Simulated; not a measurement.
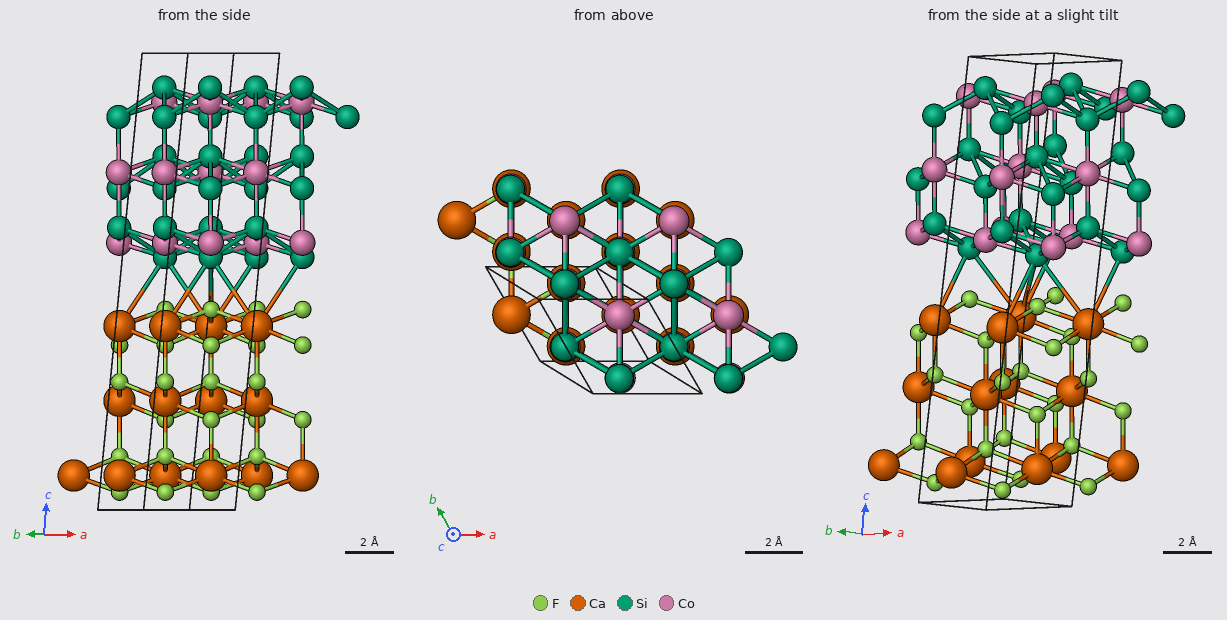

A ball-and-stick picture of a periodic stack of two materials, seen from the side, from above and from the side at a slight tilt; the box is the simulation cell in a reduced setting, and 2×2 cells are drawn in the plane (a layer on the cell's face shows at both ends).

Q: What are the two materials, and along which planes are they stacked?

A: CaF2 (1 1 1) (Fm-3m, 9 atoms) and CoSi2 (1 1 1) (Fm-3m, 9 atoms).

Q: Give the in-plane cell and the period of the stack.

A: The in-plane vectors are 3.83 and 3.83 Å long, those of CaF2, to which CoSi2 is strained; the stack repeats after 19.1 Å.

The atoms and the stacking vector were relaxed with the program, DFT PBEsol, scalar-relativistic, plane waves, PAW, the in-plane cell held. The two parents, named as they started, are listed structures, not always the stable forms, and thin layers can change their stacking on relaxation.

Cost: the PBEsol cell relaxation behind this (18 atoms in its input) needed 31 min on 2 threads of Arm Neoverse V1, with a peak memory of 1.2 GiB. The host was shared, so the time is rough. The program was a development build.
